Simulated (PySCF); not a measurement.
# F3Si(SH): NMR shifts at several levels of theory

Aim: compute the NMR shifts of F3Si(SH) (`F[Si](F)(F)S`) at several levels, and see how far they spread and what each costs.

Programs: PySCF 2.14.0, with density-fitted response routines of our own. Each step states its level of theory. These are calculated values for one molecule in the gas phase, unless marked as measured. Atoms count from 0, in the outputs and in this text.

**Experimental background.**

U. Herzog, Habilitationsschrift, TU Bergakademie Freiberg, 2002/2003 reports, for a solution: 29Si shift of Si1 against TMS -64.75 ppm.

The runs below are set against these values where they give the same quantity.

## 1. Starting geometry

6 atoms, charge 0, multiplicity 1; geometry from: GFN2-xTB.

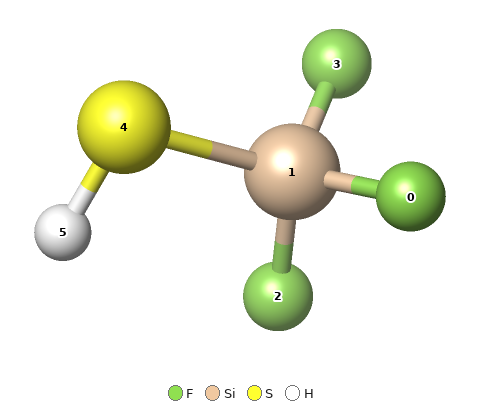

As it starts; fluorine green, silicon light orange, sulfur yellow, hydrogen white, atoms numbered; sticks join atoms by distance.

## 2. Optimising the geometry at PBE0-D3(BJ)/def2-SVP

The job: settings as JSON, then the geometry in Å.

```
{"job": {"xc": "PBE0", "basis": "def2-SVP", "d3": "d3bj", "grid": 1, "kind": "geom"}, "charge": 0, "multiplicity": 1}
F     -1.295760     0.125830     1.338590
Si    -0.460960    -0.049600     0.008060
F     -0.463610     1.375530    -0.680270
F     -1.355000    -0.978170    -0.903920
S      1.483800    -0.790100     0.294810
H      2.097780     0.320480    -0.100410
```

The log of the run:

```text
step   0  E = -987.03409352  max force = 0.016485
step   1  E = -987.03642882  max force = 0.002159
step   2  E = -987.03648332  max force = 0.000593
step   3  E = -987.03650087  max force = 0.000530
step   4  E = -987.03652088  max force = 0.000750
step   5  E = -987.03656316  max force = 0.001981
step   6  E = -987.03648475  max force = 0.003349
step   7  E = -987.03666036  max force = 0.001982
step   8  E = -987.03677389  max force = 0.001137
step   9  E = -987.03685055  max force = 0.000398
step  10  E = -987.03687329  max force = 0.000533
step  11  E = -987.03693747  max force = 0.000707
step  12  E = -987.03701218  max force = 0.001183
step  13  E = -987.03705878  max force = 0.001224
step  14  E = -987.03718759  max force = 0.000600
step  15  E = -987.03722168  max force = 0.001294
step  16  E = -987.03728705  max force = 0.000331
step  17  E = -987.03730495  max force = 0.000267
step  18  E = -987.03732095  max force = 0.000243
step  19  E = -987.03735097  max force = 0.000533
step  20  E = -987.03736522  max force = 0.000516
step  21  E = -987.03739242  max force = 0.000226
step  22  E = -987.03739726  max force = 0.000181
optimisation converged
```

It took 50 s on 1 thread, shared host.

Along the way: (the energy doesn't fall at every step)

```
step  energy from step 0 (eV)  largest force component (eV/Å)
   0                   0.0000                          0.8477
   1                  -0.0635                          0.1110
   2                  -0.0650                          0.0305
   3                  -0.0655                          0.0273
   4                  -0.0661                          0.0386
   5                  -0.0672                          0.1019
   6                  -0.0651                          0.1722
   7                  -0.0698                          0.1019
   8                  -0.0729                          0.0585
   9                  -0.0750                          0.0205
  10                  -0.0756                          0.0274
  11                  -0.0774                          0.0364
  12                  -0.0794                          0.0608
  13                  -0.0807                          0.0629
  14                  -0.0842                          0.0309
  15                  -0.0851                          0.0665
  16                  -0.0869                          0.0170
  17                  -0.0874                          0.0137
  18                  -0.0878                          0.0125
  19                  -0.0886                          0.0274
  20                  -0.0890                          0.0265
  21                  -0.0898                          0.0116
  22                  -0.0899                          0.0093
```

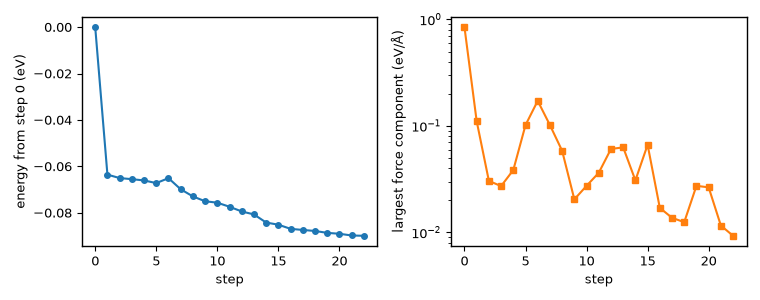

Energy and largest force along the relaxation.

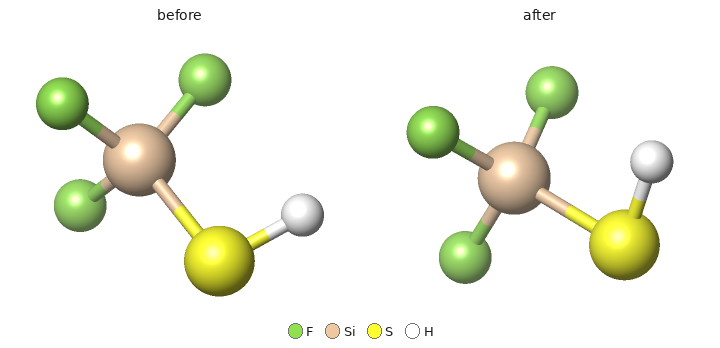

The geometry before (left) and after (right).

Distances of close pairs at the start and the end, largest changes first:

```
  bond  before (Å)  after (Å)  change (Å)
 S4–H5       1.329      1.353      +0.024
F0–Si1       1.580      1.599      +0.019
Si1–F3       1.579      1.596      +0.017
Si1–F2       1.583      1.599      +0.017
Si1–S4       2.101      2.094      -0.006
```

The final coordinates are the input of the step that follows.

```
                         at the end point                value
rotational constants (GHz, main isotopes)  3.950, 2.349, 2.302
                        dipole moment (D)                 1.76
```

## 3. NMR shieldings: WP04/pcSseg-2

The job: settings as JSON, then the geometry in Å.

```
{"job": {"kind": "nmr", "xc": "WP04", "basis": "pcSseg-2", "pop": false}, "charge": 0, "multiplicity": 1}
F     -1.204973    -0.147534     1.237761
Si    -0.414995    -0.167479    -0.152605
F     -0.877928     1.148929    -0.934019
F     -0.890105    -1.447849    -0.978334
S      1.663473    -0.286894     0.073845
H      1.730778     0.904797     0.710212
```

With the program's defaults for keys left out, this is: GIAO WP04/pcSseg-2 NMR shielding, non-relativistic, gas phase.

The log of the run:

```text
coarse grid: 7128 points
cycle   1  E = -999.9667136565  dE =  5.821e-01  |g| = 1.438e+00  |ddm| = 2.123e+00
cycle   2  E = -999.4065625009  dE =  5.602e-01  |g| = 2.421e+00  |ddm| = 1.565e+00
cycle   3  E = -1000.2545089555  dE = -8.479e-01  |g| = 1.431e-01  |ddm| = 1.051e+00
cycle   4  E = -1000.2580260734  dE = -3.517e-03  |g| = 5.755e-02  |ddm| = 1.576e-01
cycle   5  E = -1000.2587005478  dE = -6.745e-04  |g| = 1.229e-02  |ddm| = 5.646e-02
cycle   6  E = -1000.2587295058  dE = -2.896e-05  |g| = 3.313e-03  |ddm| = 1.238e-02
cycle   7  E = -1000.2587317310  dE = -2.225e-06  |g| = 9.388e-04  |ddm| = 3.028e-03
final grid: 63856 points
cycle   8  E = -1000.2530685549  dE = -6.167e-05  |g| = 3.339e-03  |ddm| = 1.729e-02
cycle   9  E = -1000.2530677024  dE =  8.525e-07  |g| = 3.540e-03  |ddm| = 5.468e-03
cycle  10  E = -1000.2530702621  dE = -2.560e-06  |g| = 5.007e-04  |ddm| = 3.415e-03
cycle  11  E = -1000.2530703084  dE = -4.629e-08  |g| = 1.749e-04  |ddm| = 4.062e-04
cycle  12  E = -1000.2530703122  dE = -3.772e-09  |g| = 6.577e-05  |ddm| = 1.041e-04
cycle  13  E = -1000.2530703129  dE = -7.781e-10  |g| = 8.960e-06  |ddm| = 4.558e-05
converged SCF energy = -1000.2530703129

GIAO shielding tensors (ppm)
atom      isotropic    diamagn.    paramagn.     s11        s22        s33       span
  0 F      312.187     470.540    -158.353    262.618    266.613    407.331    144.714
  1 Si     401.323     876.424    -475.102    357.838    394.034    452.097     94.259
  2 F      311.972     470.594    -158.622    262.650    265.932    407.335    144.685
  3 F      322.061     469.193    -147.131    275.675    277.138    413.371    137.696
  4 S      676.629    1060.332    -383.703    553.533    645.721    830.633    277.100
  5 H       31.060      30.453       0.607     23.718     28.015     41.448     17.730
```

It took 14 s on 1 thread, shared host.

The references, computed at this level on geometries of the same kind, shield at (ppm): 1H TMS 31.61, 29Si TMS 328.0, 19F CFCl3 177.3, 33S CS2 469. Their shielding less the atom's gives the shift. The references are single molecules in the gas phase, so shifts against H2O, NH3, PH3, H3PO4 or CFCl3 are not on the usual liquid scales and can be off by tens of ppm. Atoms listed in one row are averaged.

```
     atoms                        environment  σ (ppm)  δ (ppm)  measured
        H5  hydrogen on a sulfur bonded to Si    31.06     0.55         –
F0, F2, F3              fluorine bonded to Si    315.4   -138.1         –
       Si1           silicon bonded to 3 F, S    401.3    -73.3     -64.8
        S4             sulfur bonded to Si, H      677     -208         –
```

Sources of the measured values: solution; U. Herzog, Habilitationsschrift, TU Bergakademie Freiberg, 2002/2003, against TMS.

## 4. NMR shieldings: B97-2/pcSseg-2

Settings changed since step 3:

```diff
@@ -1,2 +1,2 @@
-{"job": {"kind": "nmr", "xc": "WP04", "basis": "pcSseg-2", "pop": false}, "charge": 0, "multiplicity": 1}
+{"job": {"kind": "nmr", "xc": "B97-2", "basis": "pcSseg-2", "pop": false}, "charge": 0, "multiplicity": 1}
 F     -1.204973    -0.147534     1.237761
```

Level: GIAO B97-2/pcSseg-2 NMR shielding, non-relativistic, gas phase.

The log of the run:

```text
coarse grid: 7128 points
cycle   1  E = -988.0399942659  dE =  4.943e-01  |g| = 9.419e-01  |ddm| = 2.095e+00
cycle   2  E = -987.8622557038  dE =  1.777e-01  |g| = 1.472e+00  |ddm| = 1.025e+00
cycle   3  E = -988.1750256791  dE = -3.128e-01  |g| = 5.379e-02  |ddm| = 6.191e-01
cycle   4  E = -988.1755845877  dE = -5.589e-04  |g| = 2.932e-02  |ddm| = 7.390e-02
cycle   5  E = -988.1757697363  dE = -1.851e-04  |g| = 3.758e-03  |ddm| = 2.659e-02
cycle   6  E = -988.1757721016  dE = -2.365e-06  |g| = 1.515e-03  |ddm| = 4.135e-03
final grid: 63856 points
cycle   7  E = -988.1732097880  dE = -5.459e-05  |g| = 1.335e-02  |ddm| = 1.557e-02
cycle   8  E = -988.1731840160  dE =  2.577e-05  |g| = 1.868e-02  |ddm| = 1.121e-02
cycle   9  E = -988.1732323860  dE = -4.837e-05  |g| = 9.292e-04  |ddm| = 7.092e-03
cycle  10  E = -988.1732324585  dE = -7.245e-08  |g| = 1.042e-04  |ddm| = 3.579e-04
cycle  11  E = -988.1732324597  dE = -1.290e-09  |g| = 6.650e-05  |ddm| = 1.326e-04
cycle  12  E = -988.1732324606  dE = -8.984e-10  |g| = 1.034e-05  |ddm| = 4.887e-05
converged SCF energy = -988.1732324606

GIAO shielding tensors (ppm)
atom      isotropic    diamagn.    paramagn.     s11        s22        s33       span
  0 F      303.575     467.641    -164.065    253.884    260.095    396.747    142.862
  1 Si     406.061     874.800    -468.739    367.963    399.763    450.455     82.492
  2 F      303.270     467.689    -164.419    253.725    259.360    396.724    142.999
  3 F      313.373     466.298    -152.924    268.001    268.598    403.520    135.519
  4 S      727.759    1057.238    -329.479    620.627    697.852    864.798    244.171
  5 H       30.514      30.031       0.483     23.066     27.104     41.371     18.305
```

Run time: 14 s. Hardware: 1 thread, shared host.

In short: δ F0 -129.3, Si1 -58.5, S4 -221, H5 0.85 ppm (means over like atoms).

## 5. Shielding tensors: BHandHLYP/pcSseg-2

Settings changed since step 4:

```diff
@@ -1,2 +1,2 @@
-{"job": {"kind": "nmr", "xc": "B97-2", "basis": "pcSseg-2", "pop": false}, "charge": 0, "multiplicity": 1}
+{"job": {"kind": "nmr", "xc": "BHandHLYP", "basis": "pcSseg-2", "pop": false}, "charge": 0, "multiplicity": 1}
 F     -1.204973    -0.147534     1.237761
```

Level: GIAO BHandHLYP/pcSseg-2 NMR shielding, non-relativistic, gas phase.

The log of the run:

```text
coarse grid: 7128 points
cycle   1  E = -988.0025274450  dE =  4.404e-01  |g| = 8.675e-01  |ddm| = 2.041e+00
cycle   2  E = -987.9816989896  dE =  2.083e-02  |g| = 1.009e+00  |ddm| = 8.131e-01
cycle   3  E = -988.1241898188  dE = -1.425e-01  |g| = 3.871e-02  |ddm| = 4.095e-01
cycle   4  E = -988.1244847282  dE = -2.949e-04  |g| = 1.787e-02  |ddm| = 4.531e-02
cycle   5  E = -988.1245536885  dE = -6.896e-05  |g| = 3.468e-03  |ddm| = 1.738e-02
cycle   6  E = -988.1245559634  dE = -2.275e-06  |g| = 7.353e-04  |ddm| = 3.377e-03
final grid: 63856 points
cycle   7  E = -988.1208304756  dE = -1.329e-05  |g| = 1.293e-03  |ddm| = 7.256e-03
cycle   8  E = -988.1208305328  dE = -5.727e-08  |g| = 1.015e-03  |ddm| = 9.470e-04
cycle   9  E = -988.1208306627  dE = -1.299e-07  |g| = 2.158e-04  |ddm| = 4.588e-04
cycle  10  E = -988.1208306689  dE = -6.137e-09  |g| = 4.040e-05  |ddm| = 8.520e-05
cycle  11  E = -988.1208306691  dE = -2.485e-10  |g| = 1.099e-05  |ddm| = 3.501e-05
converged SCF energy = -988.1208306691

GIAO shielding tensors (ppm)
atom      isotropic    diamagn.    paramagn.     s11        s22        s33       span
  0 F      314.417     467.922    -153.505    266.497    272.605    404.149    137.652
  1 Si     409.251     873.137    -463.886    366.970    399.331    461.451     94.482
  2 F      314.212     467.966    -153.754    266.449    271.987    404.201    137.753
  3 F      323.499     466.650    -143.151    278.593    281.363    410.541    131.948
  4 S      727.546    1056.519    -328.973    609.331    699.858    873.450    264.119
  5 H       30.537      30.052       0.486     23.025     27.003     41.584     18.559
```

It took 13 s on 1 thread, shared host.

In short: δ F0 -115.4, Si1 -63.5, S4 -227, H5 0.91 ppm (means over like atoms).

## 6. Nuclear shieldings: CAM-B3LYP/pcSseg-2

Settings changed since step 5:

```diff
@@ -1,2 +1,2 @@
-{"job": {"kind": "nmr", "xc": "BHandHLYP", "basis": "pcSseg-2", "pop": false}, "charge": 0, "multiplicity": 1}
+{"job": {"kind": "nmr", "xc": "CAM-B3LYP", "basis": "pcSseg-2", "pop": false}, "charge": 0, "multiplicity": 1}
 F     -1.204973    -0.147534     1.237761
```

Level: GIAO CAM-B3LYP/pcSseg-2 NMR shielding, non-relativistic, gas phase.

The log of the run:

```text
coarse grid: 7128 points
cycle   1  E = -988.0586051208  dE =  4.562e-01  |g| = 9.242e-01  |ddm| = 2.034e+00
cycle   2  E = -987.9907813769  dE =  6.782e-02  |g| = 1.227e+00  |ddm| = 9.215e-01
cycle   3  E = -988.1959270163  dE = -2.051e-01  |g| = 4.934e-02  |ddm| = 4.758e-01
cycle   4  E = -988.1964038861  dE = -4.769e-04  |g| = 2.148e-02  |ddm| = 5.565e-02
cycle   5  E = -988.1964961269  dE = -9.224e-05  |g| = 3.934e-03  |ddm| = 1.971e-02
cycle   6  E = -988.1964989769  dE = -2.850e-06  |g| = 9.307e-04  |ddm| = 4.170e-03
final grid: 63856 points
cycle   7  E = -988.1907401058  dE = -2.555e-05  |g| = 1.610e-03  |ddm| = 9.495e-03
cycle   8  E = -988.1907401559  dE = -5.009e-08  |g| = 1.335e-03  |ddm| = 1.089e-03
cycle   9  E = -988.1907403624  dE = -2.065e-07  |g| = 3.613e-04  |ddm| = 5.592e-04
cycle  10  E = -988.1907403791  dE = -1.673e-08  |g| = 5.840e-05  |ddm| = 1.331e-04
cycle  11  E = -988.1907403796  dE = -4.491e-10  |g| = 2.013e-05  |ddm| = 4.200e-05
converged SCF energy = -988.1907403796

GIAO shielding tensors (ppm)
atom      isotropic    diamagn.    paramagn.     s11        s22        s33       span
  0 F      300.555     467.810    -167.255    250.333    256.990    394.341    144.008
  1 Si     386.952     874.330    -487.378    345.736    379.820    435.301     89.565
  2 F      300.286     467.858    -167.572    250.238    256.288    394.333    144.094
  3 F      310.324     466.489    -156.165    264.053    265.668    401.250    137.197
  4 S      715.053    1056.855    -341.802    599.066    686.681    859.412    260.347
  5 H       30.458      30.040       0.417     23.042     27.069     41.263     18.221
```

Run time: 19 s. Hardware: 1 thread, shared host.

In short: δ F0 -117.7, Si1 -58.0, S4 -220, H5 0.88 ppm (means over like atoms).

## 7. Shielding tensors: wB97X-D/pcSseg-2

Settings changed since step 6:

```diff
@@ -1,2 +1,2 @@
-{"job": {"kind": "nmr", "xc": "CAM-B3LYP", "basis": "pcSseg-2", "pop": false}, "charge": 0, "multiplicity": 1}
+{"job": {"kind": "nmr", "xc": "wB97X-D", "basis": "pcSseg-2", "pop": false}, "charge": 0, "multiplicity": 1}
 F     -1.204973    -0.147534     1.237761
```

Level: GIAO wB97X-D/pcSseg-2 NMR shielding, non-relativistic, gas phase.

The log of the run:

```text
coarse grid: 7128 points
cycle   1  E = -987.9921226525  dE =  4.336e-01  |g| = 9.167e-01  |ddm| = 2.034e+00
cycle   2  E = -987.9712299732  dE =  2.089e-02  |g| = 1.089e+00  |ddm| = 8.830e-01
cycle   3  E = -988.1307065765  dE = -1.595e-01  |g| = 4.660e-02  |ddm| = 4.203e-01
cycle   4  E = -988.1311729743  dE = -4.664e-04  |g| = 1.997e-02  |ddm| = 4.989e-02
cycle   5  E = -988.1312611110  dE = -8.814e-05  |g| = 4.295e-03  |ddm| = 2.032e-02
cycle   6  E = -988.1312649986  dE = -3.888e-06  |g| = 1.029e-03  |ddm| = 4.914e-03
final grid: 63856 points
cycle   7  E = -988.1365440593  dE = -9.903e-05  |g| = 1.109e-02  |ddm| = 1.849e-02
cycle   8  E = -988.1365419567  dE =  2.103e-06  |g| = 1.195e-02  |ddm| = 7.109e-03
cycle   9  E = -988.1365593970  dE = -1.744e-05  |g| = 7.676e-04  |ddm| = 3.809e-03
cycle  10  E = -988.1365594636  dE = -6.662e-08  |g| = 1.560e-04  |ddm| = 5.073e-04
cycle  11  E = -988.1365594695  dE = -5.900e-09  |g| = 3.261e-05  |ddm| = 1.627e-04
cycle  12  E = -988.1365594698  dE = -3.442e-10  |g| = 1.120e-05  |ddm| = 4.082e-05
converged SCF energy = -988.1365594698

GIAO shielding tensors (ppm)
atom      isotropic    diamagn.    paramagn.     s11        s22        s33       span
  0 F      303.039     466.948    -163.908    253.204    260.144    395.771    142.568
  1 Si     396.719     874.415    -477.696    357.937    390.258    441.962     84.024
  2 F      302.777     466.982    -164.205    253.122    259.411    395.799    142.677
  3 F      312.697     465.607    -152.910    266.845    268.521    402.725    135.880
  4 S      724.093    1057.016    -332.923    612.699    696.345    863.235    250.536
  5 H       30.469      29.911       0.557     23.020     27.019     41.367     18.348
```

It took 19 s on 1 thread, shared host.

In short: δ F0 -119.8, Si1 -56.0, S4 -224, H5 0.89 ppm (means over like atoms).

## 8. Shielding tensors: LC-wPBE/pcSseg-2

Settings changed since step 7:

```diff
@@ -1,2 +1,2 @@
-{"job": {"kind": "nmr", "xc": "wB97X-D", "basis": "pcSseg-2", "pop": false}, "charge": 0, "multiplicity": 1}
+{"job": {"kind": "nmr", "xc": "LC-wPBE", "basis": "pcSseg-2", "pop": false}, "charge": 0, "multiplicity": 1}
 F     -1.204973    -0.147534     1.237761
```

Level: GIAO LC-wPBE/pcSseg-2 NMR shielding, non-relativistic, gas phase.

The log of the run:

```text
coarse grid: 7128 points
cycle   1  E = -987.7093196728  dE =  4.170e-01  |g| = 9.205e-01  |ddm| = 2.036e+00
cycle   2  E = -987.7179096961  dE = -8.590e-03  |g| = 1.019e+00  |ddm| = 8.220e-01
cycle   3  E = -987.8520934876  dE = -1.342e-01  |g| = 5.494e-02  |ddm| = 3.708e-01
cycle   4  E = -987.8527620141  dE = -6.685e-04  |g| = 1.913e-02  |ddm| = 5.305e-02
cycle   5  E = -987.8528508020  dE = -8.879e-05  |g| = 4.963e-03  |ddm| = 2.205e-02
cycle   6  E = -987.8528567638  dE = -5.962e-06  |g| = 1.242e-03  |ddm| = 5.822e-03
final grid: 63856 points
cycle   7  E = -987.8656882087  dE = -1.285e-04  |g| = 9.519e-03  |ddm| = 2.109e-02
cycle   8  E = -987.8656906389  dE = -2.430e-06  |g| = 7.592e-03  |ddm| = 5.062e-03
cycle   9  E = -987.8656965388  dE = -5.900e-06  |g| = 1.342e-03  |ddm| = 2.500e-03
cycle  10  E = -987.8656967918  dE = -2.530e-07  |g| = 1.730e-04  |ddm| = 5.705e-04
cycle  11  E = -987.8656967996  dE = -7.781e-09  |g| = 3.724e-05  |ddm| = 1.784e-04
cycle  12  E = -987.8656968001  dE = -4.707e-10  |g| = 1.911e-05  |ddm| = 4.880e-05
converged SCF energy = -987.8656968001

GIAO shielding tensors (ppm)
atom      isotropic    diamagn.    paramagn.     s11        s22        s33       span
  0 F      305.560     467.143    -161.583    256.954    264.881    394.844    137.890
  1 Si     392.806     874.939    -482.134    355.231    386.963    436.223     80.993
  2 F      305.304     467.180    -161.876    256.887    264.198    394.826    137.939
  3 F      313.833     465.825    -151.992    268.110    272.232    401.157    133.046
  4 S      732.359    1056.769    -324.409    614.247    708.432    874.399    260.152
  5 H       30.285      29.943       0.342     22.780     26.747     41.329     18.549
```

Run time: 23 s. Hardware: 1 thread, shared host.

Key values: δ F0 -104.6, Si1 -46.1, S4 -232, H5 1.03 ppm (means over like atoms).

## 9. NMR shieldings: PBE0/STO-3G

Settings changed since step 8:

```diff
@@ -1,2 +1,2 @@
-{"job": {"kind": "nmr", "xc": "LC-wPBE", "basis": "pcSseg-2", "pop": false}, "charge": 0, "multiplicity": 1}
+{"job": {"kind": "nmr", "xc": "PBE0", "basis": "STO-3G", "pop": true}, "charge": 0, "multiplicity": 1}
 F     -1.204973    -0.147534     1.237761
```

With the program's defaults for keys left out, this is: GIAO PBE0/STO-3G NMR shielding, non-relativistic, gas phase.

The log of the run:

```text
coarse grid: 7128 points
cycle   1  E = -975.1404155217  dE =  3.419e-01  |g| = 6.697e-01  |ddm| = 3.060e+00
cycle   2  E = -975.2117182916  dE = -7.130e-02  |g| = 5.881e-01  |ddm| = 2.190e+00
cycle   3  E = -975.3375898752  dE = -1.259e-01  |g| = 3.623e-02  |ddm| = 9.982e-01
cycle   4  E = -975.3381592085  dE = -5.693e-04  |g| = 9.439e-03  |ddm| = 9.599e-02
cycle   5  E = -975.3382016989  dE = -4.249e-05  |g| = 6.296e-04  |ddm| = 2.185e-02
cycle   6  E = -975.3382019433  dE = -2.444e-07  |g| = 1.261e-04  |ddm| = 2.141e-03
final grid: 63856 points
cycle   7  E = -975.2868895511  dE = -2.476e-06  |g| = 1.401e-03  |ddm| = 7.998e-03
cycle   8  E = -975.2868898436  dE = -2.925e-07  |g| = 1.158e-03  |ddm| = 5.380e-03
cycle   9  E = -975.2868904624  dE = -6.188e-07  |g| = 7.500e-05  |ddm| = 2.494e-03
cycle  10  E = -975.2868904645  dE = -2.101e-09  |g| = 2.278e-05  |ddm| = 1.670e-04
cycle  11  E = -975.2868904648  dE = -2.208e-10  |g| = 4.722e-06  |ddm| = 4.980e-05
converged SCF energy = -975.2868904648

GIAO shielding tensors (ppm)
atom      isotropic    diamagn.    paramagn.     s11        s22        s33       span
  0 F      473.906     456.909      16.996    363.391    520.276    538.050    174.659
  1 Si     507.556     867.279    -359.722    481.855    511.453    529.361     47.507
  2 F      474.072     456.960      17.111    363.576    519.804    538.835    175.259
  3 F      483.226     456.095      27.131    365.331    528.115    556.233    190.901
  4 S      915.545    1044.252    -128.706    769.540    920.171   1056.924    287.384
  5 H       34.374      32.014       2.359     26.267     32.293     44.562     18.295
```

Wall time 1.9 s (1 thread, shared host).

In short: δ F0 -172.7, Si1 10.0, S4 -291, H5 -1.77 ppm (means over like atoms).

[end of part 1 of 2]
